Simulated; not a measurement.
# ClH5N3Ta: a spread of methods and bases

How do the results and run time of ClH5N3Ta respond when the settings are drawn wide?

The runs use an electronic-structure code, Gaussian basis; the settings change from run to run.

## Step 1: The molecule

An earlier PBE0-D4 in a triple-zeta def2 set relaxation fixed the geometry. Ta takes a core potential in def2 sets; no spin-orbit term is included.

SMILES `[NH]=[Ta]([NH2])([NH2])[Cl]`, 10 atoms, charge 0, spin multiplicity 1.

Atoms are counted from 1 here; the program's logs count them from 0.

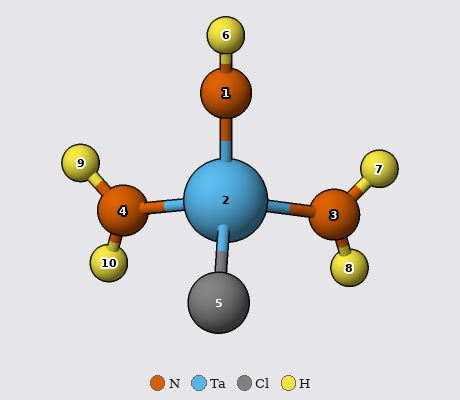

The structure; nitrogen orange, tantalum blue, chlorine grey, hydrogen yellow; atoms are numbered from 1 in the order of the file.

## Step 2: B97M-V/ANO-RCC-VTZP

Options: unrestricted orbitals, relativity set to scalar.

Contents of in.yaml:

```yaml
crystal:
  periodic: [false, false, false]
  atoms:
    - {symbol: N, position_ang: [-1.305841, 0.311954, -1.263154]}
    - {symbol: Ta, position_ang: [0.192595, 0.284877, -0.337903]}
    - {symbol: N, position_ang: [0.731070, -1.616514, -0.254474]}
    - {symbol: N, position_ang: [-0.271575, 1.003070, 1.445624]}
    - {symbol: Cl, position_ang: [1.911230, 1.557434, -1.285161]}
    - {symbol: H, position_ang: [-2.090701, 0.414661, -1.884221]}
    - {symbol: H, position_ang: [0.234460, -2.385367, -0.676398]}
    - {symbol: H, position_ang: [1.504467, -1.964055, 0.295871]}
    - {symbol: H, position_ang: [-1.184491, 1.321973, 1.729634]}
    - {symbol: H, position_ang: [0.361987, 1.020868, 2.233083]}
basis:
  gaussian: {orbitals: ANO-RCC-VTZP}
magnetization: {spin_polarized: true, initial_magnetization: 0}
hamiltonian: {xc: {name: B97M-V}, pseudopotentials: {relativity: scalar}}
```

The run is started by

```sh
$ dft run in.yaml --threads 4 --pin off --events-out ev --progress --plain --max-ram 10444MiB
```

The log of the run:

```text
Functional definition: B97M-V
  name "B97M-V"
  cite "Mardirossian & Head-Gordon, J. Chem. Phys. 142, 074111 (2015) doi:10.1063/1.4907719"
  cite "Becke, J. Chem. Phys. 107, 8554 (1997) doi:10.1063/1.475007"
  cite "Vydrov & Van Voorhis, J. Chem. Phys. 133, 244103 (2010) doi:10.1063/1.3521275"
  # Of w^i u^j: cxij and so on, Table III.
  parameter cx00 = 1.000
  parameter cx01 = 1.308
  parameter cx02 = 1.901
  parameter cx10 = 0.416
  parameter cx11 = 3.070
  parameter css00 = 1.000
  parameter css02 = -1.855
  parameter css10 = -5.668
  parameter css32 = -20.497
  parameter css42 = -20.364
  parameter cos00 = 1.000
  parameter cos01 = 1.573
  parameter cos03 = -6.298
  parameter cos10 = 2.535
  parameter cos32 = -6.427
  parameter b = 6.0
  parameter c = 0.01
  gx(w, u) = cx00 + cx01*u + cx02*u^2 + (cx10 + cx11*u)*w
  gss(w, u) = css00 + css02*u^2 + css10*w + (css32*w^3 + css42*w^4)*u^2
  gos(w, u) = cos00 + cos01*u + cos03*u^3 + cos10*w + cos32*w^3*u^2
  exchange = spin_sum(e_x_unif_s*gx(b97_w, b97_u_x))
  correlation = spin_sum(e_c_pw_mod_same_spin*gss(b97_w, b97_u_same))
      + integral(e_c_pw_mod_opposite_spin*gos(b97_w_opposite, b97_u_opposite)) + vv10(b, c)
2285 factors; their error is unknown
mean field evaluation 1: about -441704.5904 eV, gradient 9.0e1 eV
mean field evaluation 2: about -441482.4137 eV, gradient 2.6e2 eV
mean field evaluation 4: about -441730.7384 eV, gradient 2.6e1 eV
mean field evaluation 8: about -441732.5661 eV, gradient 4.5e-1 eV
mean field evaluation 16: about -441732.5387 eV, gradient 3.3e-3 eV
mean field -441732.53874194 eV, -16233.3713816974 hartree, gradient 8.9e-5 eV, S^2 0.000000; 0 other end points of the search recorded, 0 dependent functions left out
reference -441732.53883145 eV, -16233.3713849870 hartree; 58, 58 occupied and 240, 240 virtual orbitals, 2285 factors
Total energy: -441732.53883145 eV, -16233.3713849870 hartree
Relativity: scalar
```

Run time: 29 s. Hardware: 4 threads of Intel Xeon 6975P-C, shared host; peak memory 1.4 GiB.

⟨S²⟩ 0.000.

## Step 3: r2SCAN50/x2c-TZVPPall

in.yaml, as its differences from that of step 2:

```diff
@@ -14,4 +14,3 @@
 basis:
-  gaussian: {orbitals: ANO-RCC-VTZP}
-magnetization: {spin_polarized: true, initial_magnetization: 0}
-hamiltonian: {xc: {name: B97M-V}, pseudopotentials: {relativity: scalar}}
+  gaussian: {orbitals: x2c-TZVPPall}
+hamiltonian: {xc: {name: r2SCAN50}}
```

Launched as before.

The log of the run, cut to the lines that bear on the results:

```text
Functional definition: r2SCAN50
  name "r2SCAN50"
  cite "Bursch, Neugebauer, Ehlert & Grimme, J. Chem. Phys. 156, 134105 (2022) doi:10.1063/5.0086040"
  cite "Furness, Kaplan, Ning, Perdew & Sun, J. Phys. Chem. Lett. 11, 8208 (2020) doi:10.1021/acs.jpclett.0c02405"
  cite "Furness, Kaplan, Ning, Perdew & Sun, J. Phys. Chem. Lett. 11, 9248 (2020) doi:10.1021/acs.jpclett.0c03077"
  parent r2scan
[...]
2145 factors; their error is unknown
[...]
mean field -441800.46324153 eV, -16235.8675610167 hartree, gradient 1.7e-5 eV, S^2 0.000000; 0 other end points of the search recorded, 0 dependent functions left out
reference -441800.46325363 eV, -16235.8675614613 hartree; 58, 58 occupied and 244, 244 virtual orbitals, 2145 factors
Total energy: -441800.46325363 eV, -16235.8675614613 hartree
Relativity: scalar
```

It took 7.5 s on 4 threads of Intel Xeon 6975P-C, shared host; peak memory 1.3 GiB.

## Step 4: revPBE/def2-TZVP

Set apart from the defaults: high accuracy.

in.yaml, as its differences from that of step 3:

```diff
@@ -14,3 +14,4 @@
 basis:
-  gaussian: {orbitals: x2c-TZVPPall}
-hamiltonian: {xc: {name: r2SCAN50}}
+  gaussian: {orbitals: def2-TZVP}
+hamiltonian: {xc: {name: revPBE}}
+accuracy: high
```

The command is unchanged.

The log of the run:

```text
Functional definition: revPBE
  name "revPBE"
  cite "Zhang & Yang, Phys. Rev. Lett. 80, 890 (1998) doi:10.1103/PhysRevLett.80.890"
  cite "Perdew, Burke & Ernzerhof, Phys. Rev. Lett. 77, 3865 (1996) doi:10.1103/PhysRevLett.77.3865"
  parameter kappa = 1.245
  parameter beta = 0.06672455060314922
  exchange = pbe_x(kappa = kappa, mu = beta*pi^2/3)
  correlation = pbe_c(beta = beta)
3571 factors; integrals over basis functions are off by at most 7.5e-7 eV
mean field evaluation 1: about -18600.6211 eV, gradient 1.3e2 eV
mean field evaluation 2: about -18381.6101 eV, gradient 3.0e2 eV
mean field evaluation 4: about -18623.5273 eV, gradient 6.1e1 eV
mean field evaluation 8: about -18631.4289 eV, gradient 1.7e0 eV
mean field evaluation 16: about -18631.4385 eV, gradient 1.6e-3 eV
mean field -18631.43851923 eV, -684.6927367391 hartree, gradient 4.6e-8 eV, S^2 0.000000; 0 other end points of the search recorded, 0 dependent functions left out
reference -18631.43852463 eV, -684.6927369374 hartree; 28, 28 occupied and 172, 172 virtual orbitals, 3571 factors
Total energy: -18631.43852463 eV, -684.6927369374 hartree
```

Run time: 4.2 s. Hardware: 4 threads of Intel Xeon 6975P-C, shared host; peak memory 0.98 GiB.

## Step 5: PBE-QIDH/def2-TZVPP

Set apart from the defaults: charge +1, multiplicity 2, high accuracy.

in.yaml, as its differences from that of step 4:

```diff
@@ -14,4 +14,7 @@
 basis:
-  gaussian: {orbitals: def2-TZVP}
-hamiltonian: {xc: {name: revPBE}}
+  gaussian: {orbitals: def2-TZVPP}
+total_charge: 1
+magnetization: {spin_polarized: true, initial_magnetization: 1}
+hamiltonian: {xc: {name: PBE-QIDH}}
 accuracy: high
+output: {forces: true}
```

Same command.

The log of the run, cut to the lines that bear on the results:

```text
Functional definition: PBE-QIDH
  name "PBE-QIDH"
  cite "Brémond, Sancho-García, Pérez-Jiménez & Adamo, J. Chem. Phys. 141, 031101 (2014) doi:10.1063/1.4890314"
  cite "Perdew, Burke & Ernzerhof, Phys. Rev. Lett. 77, 3865 (1996) doi:10.1103/PhysRevLett.77.3865"
[...]
4489 factors; integrals over basis functions are off by at most 8.9e-7 eV
[...]
mean field -18596.62431794 eV, -683.4133384396 hartree, gradient 2.7e-8 eV, S^2 0.759346; 4 other end points of the search recorded, 0 dependent functions left out
8 core orbitals not correlated: weight in the atoms' cores, before any rotation towards them, 1.000 or more for the frozen orbitals, at most 0.000 for the correlated occupied ones
reference -18596.62431920 eV, -683.4133384859 hartree; 20, 19 occupied and 233, 234 virtual orbitals, 4489 factors
second order -36.30588957 eV of doubles, -0.00000000 eV of singles
[...]
Atom 0 at    -1.305841     0.311954    -1.263154 Å, force    -4.401930     0.416432    -3.237282 eV/Å
Atom 1 at     0.192595     0.284877    -0.337903 Å, force     5.911619    -0.289298     3.931886 eV/Å
Atom 2 at     0.731070    -1.616514    -0.254474 Å, force    -0.254573     1.375576     0.047521 eV/Å
Atom 3 at    -0.271575     1.003070     1.445624 Å, force     0.479873    -0.542992    -1.197567 eV/Å
Atom 4 at     1.911230     1.557434    -1.285161 Å, force    -1.252817    -0.837880     0.552293 eV/Å
Atom 5 at    -2.090701     0.414661    -1.884221 Å, force    -0.370483    -0.099612    -0.065027 eV/Å
Atom 6 at     0.234460    -2.385367    -0.676398 Å, force    -0.021553    -0.027357    -0.023303 eV/Å
Atom 7 at     1.504467    -1.964055     0.295871 Å, force    -0.032133     0.010546     0.003746 eV/Å
Atom 8 at    -1.184491     1.321973     1.729634 Å, force    -0.038213     0.016303     0.004957 eV/Å
Atom 9 at     0.361987     1.020868     2.233083 Å, force    -0.019791    -0.021718    -0.017224 eV/Å
Dipole moment:    -0.700833    -0.408286     0.215783 e Å
```

Run time: 1.9 min. Hardware: 4 threads of Intel Xeon 6975P-C, shared host; peak memory 2.6 GiB.

Largest force 7.106 eV/Å, ⟨S²⟩ 0.759.

## Step 6: revPBE0/def2-mTZVPP

This run has unrestricted orbitals, a grid of angular degree 11, finite nuclei, a point charge of -1.00 e beside it, D3(BJ) with three-body dispersion.

in.yaml, as its differences from that of step 5:

```diff
@@ -14,7 +14,4 @@
 basis:
-  gaussian: {orbitals: def2-TZVPP}
-total_charge: 1
-magnetization: {spin_polarized: true, initial_magnetization: 1}
-hamiltonian: {xc: {name: PBE-QIDH}}
-accuracy: high
-output: {forces: true}
+  gaussian: {orbitals: def2-mTZVPP, final_grid: {core_spheres: 5, valence_spheres: 4, degree: 11}, nuclear_model: gaussian, point_charges: [{charge: -1.00, position_ang: [5.896, -0.639, 0.069]}]}
+magnetization: {spin_polarized: true, initial_magnetization: 0}
+hamiltonian: {xc: {name: revPBE0}, dispersion: d3bjatm}
```

The command is unchanged.

The log of the run, cut to the lines that bear on the results:

```text
Functional definition: revPBE0
  name "revPBE0"
  cite "Zhang & Yang, Phys. Rev. Lett. 80, 890 (1998) doi:10.1103/PhysRevLett.80.890"
  cite "Adamo & Barone, J. Chem. Phys. 110, 6158 (1999) doi:10.1063/1.478522"
  cite "Perdew, Burke & Ernzerhof, Phys. Rev. Lett. 77, 3865 (1996) doi:10.1103/PhysRevLett.77.3865"
[...]
1434 factors; their error is unknown
[...]
mean field -18628.48902333 eV, -684.5843447639 hartree, gradient 5.8e-5 eV, S^2 0.000000; 0 other end points of the search recorded, 0 dependent functions left out
reference -18628.48906580 eV, -684.5843463248 hartree; 28, 28 occupied and 132, 132 virtual orbitals, 1434 factors
Total energy: -18628.96856960 eV, -684.6019677642 hartree
```

Run time: 1.4 s. Hardware: 4 threads of Intel Xeon 6975P-C, shared host; peak memory 0.53 GiB.

⟨S²⟩ 0.000.

## Step 7: CAM-B3LYP/def2-TZVPD

in.yaml, as its differences from that of step 6:

```diff
@@ -14,4 +14,4 @@
 basis:
-  gaussian: {orbitals: def2-mTZVPP, final_grid: {core_spheres: 5, valence_spheres: 4, degree: 11}, nuclear_model: gaussian, point_charges: [{charge: -1.00, position_ang: [5.896, -0.639, 0.069]}]}
-magnetization: {spin_polarized: true, initial_magnetization: 0}
-hamiltonian: {xc: {name: revPBE0}, dispersion: d3bjatm}
+  gaussian: {orbitals: def2-TZVPD}
+hamiltonian: {xc: {name: CAM-B3LYP}}
+output: {forces: true}
```

Same command.

The log of the run, cut to the lines that bear on the results:

```text
Functional definition: CAM-B3LYP
  name "CAM-B3LYP"
  cite "Yanai, Tew & Handy, Chem. Phys. Lett. 393, 51 (2004) doi:10.1016/j.cplett.2004.06.011"
  cite "Iikura, Tsuneda, Yanai & Hirao, J. Chem. Phys. 115, 3540 (2001) doi:10.1063/1.1383587"
  cite "Becke, Phys. Rev. A 38, 3098 (1988) doi:10.1103/PhysRevA.38.3098"
  cite "Lee, Yang & Parr, Phys. Rev. B 37, 785 (1988) doi:10.1103/PhysRevB.37.785"
  cite "Vosko, Wilk & Nusair, Can. J. Phys. 58, 1200 (1980) doi:10.1139/p80-159"
[...]
  # Exact exchange under (alpha + beta erf(omega r))/r, Becke's under what is left of 1/r.
[...]
1487 factors; their error is unknown
506 factors; integrals over basis functions are off by at most 3.7e-5 eV
[...]
mean field -18630.44051208 eV, -684.6560606526 hartree, gradient 6.4e-5 eV, S^2 0.000000; 0 other end points of the search recorded, 0 dependent functions left out
[...]
Atom 0 at    -1.305841     0.311954    -1.263154 Å, force    -0.066859     0.025146    -0.078667 eV/Å
Atom 1 at     0.192595     0.284877    -0.337903 Å, force    -0.093512    -0.002112    -0.050881 eV/Å
Atom 2 at     0.731070    -1.616514    -0.254474 Å, force     0.048769    -0.105458     0.028526 eV/Å
Atom 3 at    -0.271575     1.003070     1.445624 Å, force    -0.002448     0.029186     0.115941 eV/Å
Atom 4 at     1.911230     1.557434    -1.285161 Å, force     0.114766     0.079828    -0.055319 eV/Å
Atom 5 at    -2.090701     0.414661    -1.884221 Å, force    -0.004117    -0.007190     0.008672 eV/Å
Atom 6 at     0.234460    -2.385367    -0.676398 Å, force     0.004514    -0.022652    -0.003792 eV/Å
Atom 7 at     1.504467    -1.964055     0.295871 Å, force     0.011032    -0.023200    -0.003760 eV/Å
Atom 8 at    -1.184491     1.321973     1.729634 Å, force    -0.008590     0.011556     0.018322 eV/Å
Atom 9 at     0.361987     1.020868     2.233083 Å, force    -0.003557     0.014895     0.020959 eV/Å
Dipole moment:    -0.159668    -0.369851     0.475682 e Å
```

It took 3.9 s on 4 threads of Intel Xeon 6975P-C, shared host; peak memory 0.95 GiB.

Largest force 0.150 eV/Å, dipole 2.99 D.

## Step 8: B3LYP5/def2-mTZVPP

Options: atoms shaken by 0.03 Å, high accuracy.

Contents of in.yaml:

```yaml
crystal:
  periodic: [false, false, false]
  atoms:
    - {symbol: N, position_ang: [-1.337733, 0.305726, -1.276974]}
    - {symbol: Ta, position_ang: [0.194626, 0.310846, -0.330436]}
    - {symbol: N, position_ang: [0.740796, -1.648070, -0.214735]}
    - {symbol: N, position_ang: [-0.306090, 0.967195, 1.443049]}
    - {symbol: Cl, position_ang: [1.947844, 1.554176, -1.276015]}
    - {symbol: H, position_ang: [-2.075968, 0.447721, -1.875324]}
    - {symbol: H, position_ang: [0.260134, -2.403188, -0.678645]}
    - {symbol: H, position_ang: [1.550254, -1.932431, 0.316168]}
    - {symbol: H, position_ang: [-1.195300, 1.301985, 1.749223]}
    - {symbol: H, position_ang: [0.317761, 1.096649, 2.230756]}
basis:
  gaussian: {orbitals: def2-mTZVPP}
hamiltonian: {xc: {name: B3LYP5}}
accuracy: high
output: {forces: true}
```

Launched as before.

The log of the run, cut to the lines that bear on the results:

```text
Functional definition: B3LYP5
  name "B3LYP5"
  cite "Stephens, Devlin, Chabalowski & Frisch, J. Phys. Chem. 98, 11623 (1994) doi:10.1021/j100096a001"
  cite "Becke, Phys. Rev. A 38, 3098 (1988) doi:10.1103/PhysRevA.38.3098"
  cite "Lee, Yang & Parr, Phys. Rev. B 37, 785 (1988) doi:10.1103/PhysRevB.37.785"
  cite "Vosko, Wilk & Nusair, Can. J. Phys. 58, 1200 (1980) doi:10.1139/p80-159"
[...]
3225 factors; integrals over basis functions are off by at most 1.3e-7 eV
[...]
mean field -18627.79601564 eV, -684.5588772012 hartree, gradient 8.4e-8 eV, S^2 0.000000; 0 other end points of the search recorded, 0 dependent functions left out
[...]
reference -18627.79605724 eV, -684.5588787299 hartree; 28, 28 occupied and 132, 132 virtual orbitals, 3225 factors
Total energy: -18627.79605724 eV, -684.5588787299 hartree
Atom 0 at    -1.337733     0.305726    -1.276974 Å, force     2.817172    -0.272308     2.154875 eV/Å
Atom 1 at     0.194626     0.310846    -0.330436 Å, force    -0.837143    -1.535250    -1.180932 eV/Å
Atom 2 at     0.740796    -1.648070    -0.214735 Å, force    -0.288816     1.284188    -0.187669 eV/Å
Atom 3 at    -0.306090     0.967195     1.443049 Å, force     0.230861     0.488742     0.935992 eV/Å
Atom 4 at     1.947844     1.554176    -1.276015 Å, force     0.242047     0.239783    -0.092980 eV/Å
Atom 5 at    -2.075968     0.447721    -1.875324 Å, force    -1.921480     0.346482    -1.598945 eV/Å
Atom 6 at     0.260134    -2.403188    -0.678645 Å, force     0.148405    -0.154001     0.123424 eV/Å
Atom 7 at     1.550254    -1.932431     0.316168 Å, force     0.007921    -0.338243     0.007766 eV/Å
Atom 8 at    -1.195300     1.301985     1.749223 Å, force    -0.704976     0.112142    -0.083986 eV/Å
Atom 9 at     0.317761     1.096649     2.230756 Å, force     0.306009    -0.171534    -0.077545 eV/Å
Dipole moment:    -0.152035    -0.240420     0.498175 e Å
```

Wall time 5.5 s (4 threads of Intel Xeon 6975P-C, shared host); peak memory 0.84 GiB.

Largest force 3.557 eV/Å, dipole 2.76 D.

## Step 9: LC-wPBE/x2c-TZVPPall

Contents of in.yaml:

```yaml
crystal:
  periodic: [false, false, false]
  atoms:
    - {symbol: N, position_ang: [-1.305841, 0.311954, -1.263154]}
    - {symbol: Ta, position_ang: [0.192595, 0.284877, -0.337903]}
    - {symbol: N, position_ang: [0.731070, -1.616514, -0.254474]}
    - {symbol: N, position_ang: [-0.271575, 1.003070, 1.445624]}
    - {symbol: Cl, position_ang: [1.911230, 1.557434, -1.285161]}
    - {symbol: H, position_ang: [-2.090701, 0.414661, -1.884221]}
    - {symbol: H, position_ang: [0.234460, -2.385367, -0.676398]}
    - {symbol: H, position_ang: [1.504467, -1.964055, 0.295871]}
    - {symbol: H, position_ang: [-1.184491, 1.321973, 1.729634]}
    - {symbol: H, position_ang: [0.361987, 1.020868, 2.233083]}
basis:
  gaussian: {orbitals: x2c-TZVPPall}
hamiltonian: {xc: {name: LC-wPBE}}
output: {forces: true}
```

Launched as before.

The log of the run, cut to the lines that bear on the results:

```text
Functional definition: LC-wPBE
  name "LC-wPBE"
  cite "Vydrov & Scuseria, J. Chem. Phys. 125, 234109 (2006) doi:10.1063/1.2409292"
  cite "Heyd & Scuseria, J. Chem. Phys. 120, 7274 (2004) doi:10.1063/1.1668634"
  cite "Ernzerhof & Perdew, J. Chem. Phys. 109, 3313 (1998) doi:10.1063/1.476928"
  cite "Perdew, Burke & Ernzerhof, Phys. Rev. Lett. 77, 3865 (1996) doi:10.1103/PhysRevLett.77.3865"
  parent pbe
[...]
1879 factors; their error is unknown
430 factors; integrals over basis functions are off by at most 4.7e-5 eV
[...]
mean field -441803.18821565 eV, -16235.9677019685 hartree, gradient 2.2e-5 eV, S^2 0.000000; 0 other end points of the search recorded, 0 dependent functions left out
[...]
reference -441803.18821566 eV, -16235.9677019689 hartree; 58, 58 occupied and 244, 244 virtual orbitals, 1879 factors
Total energy: -441803.18821566 eV, -16235.9677019689 hartree
Relativity: scalar
Atom 0 at    -1.305841     0.311954    -1.263154 Å, force     0.852577     0.033648     0.450340 eV/Å
Atom 1 at     0.192595     0.284877    -0.337903 Å, force    -0.734029    -0.122169    -0.243509 eV/Å
Atom 2 at     0.731070    -1.616514    -0.254474 Å, force    -0.062939     0.357410     0.037203 eV/Å
Atom 3 at    -0.271575     1.003070     1.445624 Å, force     0.135497    -0.160187    -0.298673 eV/Å
Atom 4 at     1.911230     1.557434    -1.285161 Å, force    -0.224871    -0.172694     0.133479 eV/Å
Atom 5 at    -2.090701     0.414661    -1.884221 Å, force     0.049355    -0.021334     0.062003 eV/Å
Atom 6 at     0.234460    -2.385367    -0.676398 Å, force     0.017597     0.066098     0.013650 eV/Å
Atom 7 at     1.504467    -1.964055     0.295871 Å, force    -0.048226     0.036253    -0.045287 eV/Å
Atom 8 at    -1.184491     1.321973     1.729634 Å, force     0.050914    -0.020974    -0.042946 eV/Å
Atom 9 at     0.361987     1.020868     2.233083 Å, force    -0.035874     0.003949    -0.066261 eV/Å
Dipole moment:    -0.149559    -0.372978     0.486461 e Å
```

Wall time 5 s (4 threads of Intel Xeon 6975P-C, shared host); peak memory 0.93 GiB.

Largest force 0.965 eV/Å, dipole 3.03 D.

## Step 10: The runs in one table

```
                level  charge  multiplicity               geometry  functions  energy (eV)     time
  B97M-V/ANO-RCC-VTZP       0             1                relaxed        298  -441732.539     29 s
r2SCAN50/x2c-TZVPPall       0             1                relaxed        302  -441800.463    7.5 s
     revPBE/def2-TZVP       0             1                relaxed        200   -18631.439    4.2 s
  PBE-QIDH/def2-TZVPP       1             2                relaxed        261   -18608.726  1.9 min
  revPBE0/def2-mTZVPP       0             1  relaxed, point charge        160   -18628.969    1.4 s
 CAM-B3LYP/def2-TZVPD       0             1                relaxed        245   -18630.441    3.9 s
   B3LYP5/def2-mTZVPP       0             1                 shaken        160   -18627.796    5.5 s
 LC-wPBE/x2c-TZVPPall       0             1                relaxed        302  -441803.188      5 s
```

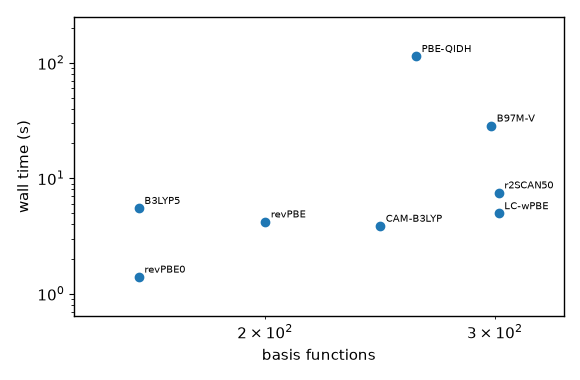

Wall time against the number of basis functions (shared host).

## Step 11: What came out

| quantity | value |
| --- | --- |
| runs | 8 |
| quickest | revPBE0/def2-mTZVPP, 1.4 s |
| slowest | PBE-QIDH/def2-TZVPP, 1.9 min |
| spread of total energies, same state and geometry | 423172.7 eV |
| dipole, same state and geometry | 2.99 to 3.03 D |

Run time spans a factor of 81, from revPBE0/def2-mTZVPP to PBE-QIDH/def2-TZVPP. The jobs differ in tasks and options as well as level. The totals spread over 423173 eV; they can't be compared across methods or bases. Some of these runs are scalar-relativistic and others not, which shifts the totals of all-electron atoms past neon by several eV an atom and more; core potentials, where a basis has them, take the core out of the total altogether. At the PBE0-D4/def2-TZVP geometry and in the same state, the sound runs without point charges leave forces up to 0.96 eV/Å (LC-wPBE/x2c-TZVPPall), against 3.6 eV/Å where the atoms were moved.
